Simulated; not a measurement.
# C₈H₁₀F₄O₄: one molecule under many settings

How do the results and run time of C₈H₁₀F₄O₄ respond when the settings are drawn wide?

Method: the settings change from run to run; program: unnamed code, Gaussian basis.

3 further runs of the same task are left out: 3 that didn't finish.

### 1 The relaxed structure

An earlier r2SCAN-D4/def2-SVP relaxation fixed the geometry.

SMILES `CC(C)OC(=O)C(=O)OCC(F)(F)C(F)F`, 26 atoms, charge 0, spin multiplicity 1.

Atoms are counted from 1 here; the program's logs count them from 0.

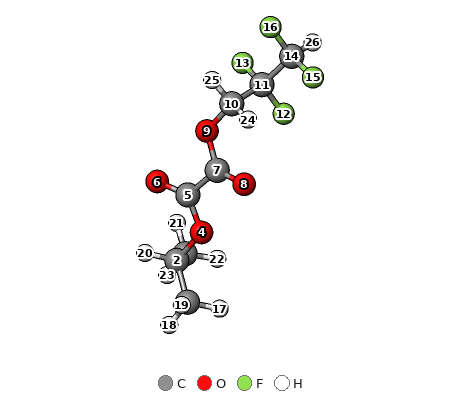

The geometry (carbon grey, oxygen red, fluorine green, hydrogen white); atoms are numbered from 1 in the order of the file.

### 2 r2SCAN50/6-31G*

This run has charge +1, multiplicity 2, atoms shaken by 0.03 Å, D4 dispersion.

in.yaml

```yaml
crystal:
  periodic: [false, false, false]
  atoms:
    - {symbol: C, position_ang: [4.037357, -1.255095, 0.533621]}
    - {symbol: C, position_ang: [3.204228, -0.092314, -0.068726]}
    - {symbol: C, position_ang: [3.367828, 1.231309, 0.666643]}
    - {symbol: O, position_ang: [1.773216, -0.586289, 0.153019]}
    - {symbol: C, position_ang: [0.907519, -0.009510, -0.753233]}
    - {symbol: O, position_ang: [1.146189, 0.802996, -1.575725]}
    - {symbol: C, position_ang: [-0.482307, -0.605878, -0.431856]}
    - {symbol: O, position_ang: [-0.722024, -1.545114, 0.246594]}
    - {symbol: O, position_ang: [-1.299959, 0.106191, -1.149167]}
    - {symbol: C, position_ang: [-2.732366, -0.280006, -0.963006]}
    - {symbol: C, position_ang: [-3.345329, 0.695000, 0.011636]}
    - {symbol: F, position_ang: [-2.681618, 0.555624, 1.236048]}
    - {symbol: F, position_ang: [-3.380652, 1.949274, -0.374274]}
    - {symbol: C, position_ang: [-4.817504, 0.327570, 0.404667]}
    - {symbol: F, position_ang: [-4.839244, -0.914929, 0.845617]}
    - {symbol: F, position_ang: [-5.568808, 0.341269, -0.774845]}
    - {symbol: H, position_ang: [3.846743, -1.396047, 1.590223]}
    - {symbol: H, position_ang: [5.071108, -1.033018, 0.374028]}
    - {symbol: H, position_ang: [3.859696, -2.239484, 0.000702]}
    - {symbol: H, position_ang: [3.397408, 0.050693, -1.137646]}
    - {symbol: H, position_ang: [2.725037, 2.003826, 0.227949]}
    - {symbol: H, position_ang: [3.167657, 1.065284, 1.708468]}
    - {symbol: H, position_ang: [4.455610, 1.456530, 0.595326]}
    - {symbol: H, position_ang: [-2.752838, -1.364997, -0.603123]}
    - {symbol: H, position_ang: [-3.251772, -0.101980, -1.909723]}
    - {symbol: H, position_ang: [-5.272439, 0.972891, 1.112664]}
basis:
  gaussian: {orbitals: "6-31G*"}
total_charge: 1
magnetization: {spin_polarized: true, initial_magnetization: 1}
hamiltonian: {xc: {name: r2SCAN50}, dispersion: d4}
scf: {omitted_lower_state_checks: [starts]}
output: {forces: true}
```

Launch:

```sh
> dft run in.yaml --threads 4 --pin off --events-out ev --progress --plain --max-ram 6963MiB
```

Output (excerpt; [...] marks lines left out):

```text
Functional definition: r2SCAN50
  name "r2SCAN50"
  cite "Bursch, Neugebauer, Ehlert & Grimme, J. Chem. Phys. 156, 134105 (2022) doi:10.1063/5.0086040"
  cite "Furness, Kaplan, Ning, Perdew & Sun, J. Phys. Chem. Lett. 11, 8208 (2020) doi:10.1021/acs.jpclett.0c02405"
  cite "Furness, Kaplan, Ning, Perdew & Sun, J. Phys. Chem. Lett. 11, 9248 (2020) doi:10.1021/acs.jpclett.0c03077"
  parent r2scan
[...]
2485 factors; integrals over basis functions are off by at most 1.0e-3 eV
[...]
mean field -27483.31451653 eV, -1009.9931796228 hartree, gradient 1.6e-5 eV, S^2 0.775671; 0 other end points of the search recorded, 0 dependent functions left out
[...]
reference -27483.31452239 eV, -1009.9931798382 hartree; 63, 62 occupied and 197, 198 virtual orbitals, 2485 factors
Total energy: -27483.53637264 eV, -1010.0013326843 hartree
Atom 0 at     4.037357    -1.255095     0.533621 Å, force    -1.161118    -0.555715    -1.478939 eV/Å
Atom 1 at     3.204228    -0.092314    -0.068726 Å, force     0.505257    -0.980298     1.462845 eV/Å
Atom 2 at     3.367828     1.231309     0.666643 Å, force     0.783122    -1.001729    -0.707090 eV/Å
Atom 3 at     1.773216    -0.586289     0.153019 Å, force    -1.330316     2.609614    -3.948620 eV/Å
Atom 4 at     0.907519    -0.009510    -0.753233 Å, force     4.330180    -2.236033     4.079658 eV/Å
[...]
Atom 10 at    -3.345329     0.695000     0.011636 Å, force    -1.675487    -1.390386     3.262101 eV/Å
Atom 11 at    -2.681618     0.555624     1.236048 Å, force    -0.183180     0.684054    -1.811585 eV/Å
Atom 12 at    -3.380652     1.949274    -0.374274 Å, force     0.936275     0.043619    -0.269882 eV/Å
Atom 13 at    -4.817504     0.327570     0.404667 Å, force    -0.053000    -0.928998    -3.247311 eV/Å
Atom 14 at    -4.839244    -0.914929     0.845617 Å, force     0.197202    -0.333626     0.246376 eV/Å
Atom 15 at    -5.568808     0.341269    -0.774845 Å, force     1.286579     0.241866     1.691833 eV/Å
Atom 16 at     3.846743    -1.396047     1.590223 Å, force    -0.048997     0.156426     0.026537 eV/Å
Atom 17 at     5.071108    -1.033018     0.374028 Å, force     0.631092     0.251260     0.088923 eV/Å
Atom 18 at     3.859696    -2.239484     0.000702 Å, force    -0.031391     1.421949     0.655825 eV/Å
Atom 19 at     3.397408     0.050693    -1.137646 Å, force    -0.456265    -0.434349     0.313349 eV/Å
Atom 20 at     2.725037     2.003826     0.227949 Å, force     0.541200    -0.065648     0.303236 eV/Å
Atom 21 at     3.167657     1.065284     1.708468 Å, force    -0.299945     0.212250     0.396989 eV/Å
Atom 22 at     4.455610     1.456530     0.595326 Å, force    -1.017233     0.343044    -0.123808 eV/Å
Atom 23 at    -2.752838    -1.364997    -0.603123 Å, force    -0.356831     2.018857    -0.628994 eV/Å
Atom 24 at    -3.251772    -0.101980    -1.909723 Å, force     0.641401    -0.431929     0.093263 eV/Å
Atom 25 at    -5.272439     0.972891     1.112664 Å, force    -0.021988     0.781912     0.456061 eV/Å
Dipole moment:     1.533774    -0.133098    -0.329836 e Å
Checks for a lower state left out: starts
```

Run time: 63 s. Hardware: 4 threads of Arm Neoverse V2, shared host; peak memory 1.8 GiB.

Largest force 6.356 eV/Å, ⟨S²⟩ 0.776.

### 3 wPBEh/aug-cc-pVDZ

This run has atoms shaken by 0.15 Å, a grid of angular degree 47.

in.yaml

```yaml
crystal:
  periodic: [false, false, false]
  atoms:
    - {symbol: C, position_ang: [4.090008, -1.318113, 0.687831]}
    - {symbol: C, position_ang: [3.070302, 0.003248, -0.061331]}
    - {symbol: C, position_ang: [3.510394, 1.230143, 0.495162]}
    - {symbol: O, position_ang: [1.720782, -0.836852, 0.014733]}
    - {symbol: C, position_ang: [1.197579, -0.197040, -0.523855]}
    - {symbol: O, position_ang: [0.994275, 0.681033, -1.682236]}
    - {symbol: C, position_ang: [-0.265044, -0.686876, -0.613231]}
    - {symbol: O, position_ang: [-0.294149, -1.687926, 0.354316]}
    - {symbol: O, position_ang: [-1.093185, 0.237932, -1.172984]}
    - {symbol: C, position_ang: [-2.870492, -0.313507, -0.978251]}
    - {symbol: C, position_ang: [-3.304006, 0.466586, -0.101005]}
    - {symbol: F, position_ang: [-2.666455, 0.446675, 1.288268]}
    - {symbol: F, position_ang: [-3.527220, 1.943898, -0.481364]}
    - {symbol: C, position_ang: [-5.024559, 0.301685, 0.213129]}
    - {symbol: F, position_ang: [-4.858583, -1.025692, 0.850620]}
    - {symbol: F, position_ang: [-5.885217, 0.122282, -0.914773]}
    - {symbol: H, position_ang: [4.014633, -1.473915, 1.711072]}
    - {symbol: H, position_ang: [4.945235, -1.158820, 0.361777]}
    - {symbol: H, position_ang: [4.053418, -1.957587, 0.120706]}
    - {symbol: H, position_ang: [3.382990, -0.293734, -1.384580]}
    - {symbol: H, position_ang: [2.877944, 1.960168, 0.056063]}
    - {symbol: H, position_ang: [3.185831, 1.046067, 1.462410]}
    - {symbol: H, position_ang: [4.432393, 1.641367, 0.166188]}
    - {symbol: H, position_ang: [-2.863319, -1.333970, -0.538203]}
    - {symbol: H, position_ang: [-3.138135, -0.085386, -1.995982]}
    - {symbol: H, position_ang: [-5.298985, 1.122870, 0.890785]}
basis:
  gaussian: {orbitals: aug-cc-pVDZ, final_grid: {core_spheres: 20, valence_spheres: 16, degree: 47}}
hamiltonian: {xc: {name: wPBEh}}
scf: {omitted_lower_state_checks: [starts]}
```

Same command.

Output (excerpt; [...] marks lines left out):

```text
Functional definition: wPBEh
  name "wPBEh"
  cite "Heyd, Scuseria & Ernzerhof, J. Chem. Phys. 118, 8207 (2003) doi:10.1063/1.1564060"
  cite "Krukau, Vydrov, Izmaylov & Scuseria, J. Chem. Phys. 125, 224106 (2006) doi:10.1063/1.2404663"
  cite "Heyd & Scuseria, J. Chem. Phys. 120, 7274 (2004) doi:10.1063/1.1668634"
  cite "Ernzerhof & Perdew, J. Chem. Phys. 109, 3313 (1998) doi:10.1063/1.476928"
  cite "Perdew, Burke & Ernzerhof, Phys. Rev. Lett. 77, 3865 (1996) doi:10.1103/PhysRevLett.77.3865"
  parent pbe
[...]
3932 factors; their error is unknown
417 factors; integrals over basis functions are off by at most 2.6e-7 eV
[...]
mean field -27470.39915585 eV, -1009.5185488720 hartree, gradient 6.0e-5 eV, S^2 0.000000; 0 other end points of the search recorded, 0 dependent functions left out
reference -27470.39929682 eV, -1009.5185540529 hartree; 63, 63 occupied and 395, 395 virtual orbitals, 3932 factors
Total energy: -27470.39929682 eV, -1009.5185540529 hartree
Checks for a lower state left out: starts
```

It took 46 s on 4 threads of Arm Neoverse V2, shared host; peak memory 2.5 GiB.

### 4 BHLYP/def2-mTZVP

in.yaml

```yaml
crystal:
  periodic: [false, false, false]
  atoms:
    - {symbol: C, position_ang: [4.046814, -1.256607, 0.539844]}
    - {symbol: C, position_ang: [3.211310, -0.135913, -0.039482]}
    - {symbol: C, position_ang: [3.399467, 1.198547, 0.658894]}
    - {symbol: O, position_ang: [1.821204, -0.560809, 0.106397]}
    - {symbol: C, position_ang: [0.943201, -0.016131, -0.728362]}
    - {symbol: O, position_ang: [1.176286, 0.791575, -1.592146]}
    - {symbol: C, position_ang: [-0.452814, -0.594995, -0.446417]}
    - {symbol: O, position_ang: [-0.678671, -1.545155, 0.251719]}
    - {symbol: O, position_ang: [-1.368791, 0.113575, -1.133721]}
    - {symbol: C, position_ang: [-2.724493, -0.273382, -0.961942]}
    - {symbol: C, position_ang: [-3.373275, 0.648322, 0.052240]}
    - {symbol: F, position_ang: [-2.674922, 0.627750, 1.216834]}
    - {symbol: F, position_ang: [-3.375243, 1.928246, -0.400869]}
    - {symbol: C, position_ang: [-4.820677, 0.274692, 0.371122]}
    - {symbol: F, position_ang: [-4.853455, -0.975269, 0.882861]}
    - {symbol: F, position_ang: [-5.533216, 0.286325, -0.780627]}
    - {symbol: H, position_ang: [3.820533, -1.394154, 1.608456]}
    - {symbol: H, position_ang: [5.116131, -1.018764, 0.436830]}
    - {symbol: H, position_ang: [3.847471, -2.203909, 0.018123]}
    - {symbol: H, position_ang: [3.395700, -0.018723, -1.120660]}
    - {symbol: H, position_ang: [2.769302, 1.973606, 0.199794]}
    - {symbol: H, position_ang: [3.146429, 1.112055, 1.727354]}
    - {symbol: H, position_ang: [4.449631, 1.518427, 0.575743]}
    - {symbol: H, position_ang: [-2.792656, -1.311536, -0.604392]}
    - {symbol: H, position_ang: [-3.232193, -0.154537, -1.928494]}
    - {symbol: H, position_ang: [-5.263062, 0.986754, 1.090889]}
basis:
  gaussian: {orbitals: def2-mTZVP}
hamiltonian: {xc: {name: BHLYP}}
scf: {omitted_lower_state_checks: [starts]}
```

The command is unchanged.

Output:

```text
Functional definition: BHLYP
  name "BHLYP"
  cite "Becke, J. Chem. Phys. 98, 1372 (1993) doi:10.1063/1.464304"
  cite "Becke, Phys. Rev. A 38, 3098 (1988) doi:10.1103/PhysRevA.38.3098"
  cite "Lee, Yang & Parr, Phys. Rev. B 37, 785 (1988) doi:10.1103/PhysRevB.37.785"
  parameter a = 0.5
  exchange = (1 - a)*b88_x + a*exact_x
  correlation = lyp_c
these checks for a lower state are left out or cut short: starts
3516 factors; their error is unknown
mean field evaluation 1: about -27498.4960 eV, gradient 8.7e1 eV
mean field evaluation 2: about -27495.5873 eV, gradient 1.0e2 eV
mean field evaluation 4: about -27511.4100 eV, gradient 5.9e0 eV
mean field evaluation 8: about -27511.4675 eV, gradient 4.2e-1 eV
mean field evaluation 16: about -27511.5453 eV, gradient 1.2e-3 eV
mean field -27511.54531963 eV, -1011.0306425014 hartree, gradient 6.1e-5 eV, S^2 0.000000; 0 other end points of the search recorded, 0 dependent functions left out
reference -27511.54559667 eV, -1011.0306526823 hartree; 63, 63 occupied and 291, 291 virtual orbitals, 3516 factors
Total energy: -27511.54559667 eV, -1011.0306526823 hartree
Checks for a lower state left out: starts
```

Run time: 15 s. Hardware: 4 threads of Arm Neoverse V2, shared host; peak memory 1.9 GiB.

### 5 HSE06/cc-pVDZ

Options: charge +1, multiplicity 2, restricted open-shell orbitals, atoms shaken by 0.08 Å.

in.yaml

```yaml
crystal:
  periodic: [false, false, false]
  atoms:
    - {symbol: C, position_ang: [4.118954, -1.171461, 0.438869]}
    - {symbol: C, position_ang: [3.222496, -0.071208, -0.119057]}
    - {symbol: C, position_ang: [3.566048, 1.172824, 0.665576]}
    - {symbol: O, position_ang: [1.884309, -0.710341, 0.158233]}
    - {symbol: C, position_ang: [1.018781, -0.103479, -0.760006]}
    - {symbol: O, position_ang: [1.139386, 0.782654, -1.640969]}
    - {symbol: C, position_ang: [-0.421093, -0.584998, -0.430987]}
    - {symbol: O, position_ang: [-0.696426, -1.411560, 0.148191]}
    - {symbol: O, position_ang: [-1.337228, 0.134858, -1.166012]}
    - {symbol: C, position_ang: [-2.631700, -0.268085, -0.951349]}
    - {symbol: C, position_ang: [-3.427163, 0.578243, 0.040163]}
    - {symbol: F, position_ang: [-2.588635, 0.615805, 1.173533]}
    - {symbol: F, position_ang: [-3.388984, 1.850792, -0.442640]}
    - {symbol: C, position_ang: [-4.896304, 0.228780, 0.366967]}
    - {symbol: F, position_ang: [-4.844728, -0.963017, 0.896799]}
    - {symbol: F, position_ang: [-5.589466, 0.378612, -0.864000]}
    - {symbol: H, position_ang: [3.934779, -1.360804, 1.646648]}
    - {symbol: H, position_ang: [5.174017, -1.113908, 0.622696]}
    - {symbol: H, position_ang: [4.021601, -2.174560, -0.127726]}
    - {symbol: H, position_ang: [3.325238, 0.015112, -1.072776]}
    - {symbol: H, position_ang: [2.699444, 2.006513, 0.122343]}
    - {symbol: H, position_ang: [3.219485, 1.103572, 1.863825]}
    - {symbol: H, position_ang: [4.387383, 1.572702, 0.712882]}
    - {symbol: H, position_ang: [-2.739730, -1.380375, -0.636649]}
    - {symbol: H, position_ang: [-3.171358, -0.159819, -1.967193]}
    - {symbol: H, position_ang: [-5.317732, 1.101942, 1.049320]}
basis:
  gaussian: {orbitals: cc-pVDZ}
total_charge: 1
magnetization: {spin_polarized: false, initial_magnetization: 1}
hamiltonian: {xc: {name: HSE06}}
scf: {omitted_lower_state_checks: [starts]}
output: {forces: true}
```

Launched as before.

Output (excerpt; [...] marks lines left out):

```text
Functional definition: HSE06
  name "HSE06"
  cite "Heyd, Scuseria & Ernzerhof, J. Chem. Phys. 118, 8207 (2003) doi:10.1063/1.1564060"
  cite "Krukau, Vydrov, Izmaylov & Scuseria, J. Chem. Phys. 125, 224106 (2006) doi:10.1063/1.2404663"
  cite "Heyd & Scuseria, J. Chem. Phys. 120, 7274 (2004) doi:10.1063/1.1668634"
  cite "Ernzerhof & Perdew, J. Chem. Phys. 109, 3313 (1998) doi:10.1063/1.476928"
  cite "Perdew, Burke & Ernzerhof, Phys. Rev. Lett. 77, 3865 (1996) doi:10.1103/PhysRevLett.77.3865"
  parent pbe
[...]
  # The whole range is PBE's own exchange, as in plane waves. The composition of these papers is wPBEh.
[...]
2507 factors; integrals over basis functions are off by at most 1.4e-3 eV
189 factors; integrals over basis functions are off by at most 2.2e-7 eV
[...]
Atom 17 at     5.174017    -1.113908     0.622696 Å, force     1.244966     1.392464    -0.906674 eV/Å
Atom 18 at     4.021601    -2.174560    -0.127726 Å, force    -0.339746     1.307611     0.932321 eV/Å
Atom 19 at     3.325238     0.015112    -1.072776 Å, force     0.494090     0.807314    -6.745225 eV/Å
Atom 20 at     2.699444     2.006513     0.122343 Å, force     2.519317    -1.665041     1.726773 eV/Å
Atom 21 at     3.219485     1.103572     1.863825 Å, force     0.646741    -0.067890    -3.226671 eV/Å
Atom 22 at     4.387383     1.572702     0.712882 Å, force    10.112249     4.228308    -0.509698 eV/Å
Atom 23 at    -2.739730    -1.380375    -0.636649 Å, force     0.360882     1.641771    -0.502049 eV/Å
Atom 24 at    -3.171358    -0.159819    -1.967193 Å, force     0.719903    -0.009714     1.274360 eV/Å
Atom 25 at    -5.317732     1.101942     1.049320 Å, force     0.613338    -2.033546    -0.904194 eV/Å
Dipole moment:     1.631749    -0.275896     0.017360 e Å
Checks for a lower state left out: starts
```

It took 22 s on 4 threads of Arm Neoverse V2, shared host; peak memory 1.6 GiB.

Largest force 21.230 eV/Å.

### 6 The runs in one table

| level | charge | multiplicity | geometry | functions | energy (eV) | time |
| --- | --- | --- | --- | --- | --- | --- |
| r2SCAN50/6-31G* | 1 | 2 | shaken | 260 | -27483.536 | 63 s |
| wPBEh/aug-cc-pVDZ | 0 | 1 | shaken | 458 | -27470.399 | 46 s |
| BHLYP/def2-mTZVP | 0 | 1 | relaxed | 354 | -27511.546 | 15 s |
| HSE06/cc-pVDZ | 1 | 2 | shaken | 274 | -27470.974 | 22 s |

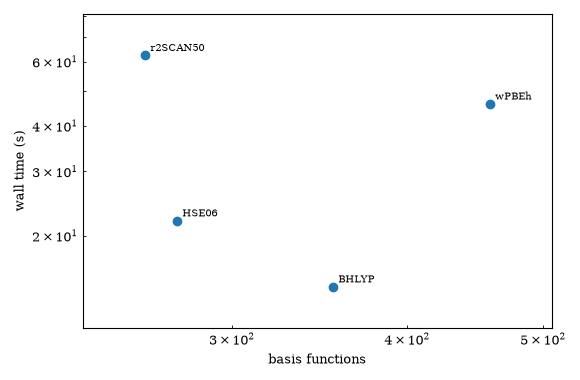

Wall time against the number of basis functions (shared host).

### 7 Results

| quantity | value |
| --- | --- |
| runs | 4 |
| quickest | BHLYP/def2-mTZVP, 15 s |
| slowest | r2SCAN50/6-31G*, 63 s |

What this shows: The runs differ in state or geometry as well as level, so their energies can't be set against each other. Run time spans a factor of 4, from BHLYP/def2-mTZVP to r2SCAN50/6-31G*. The jobs differ in tasks and options as well as level.
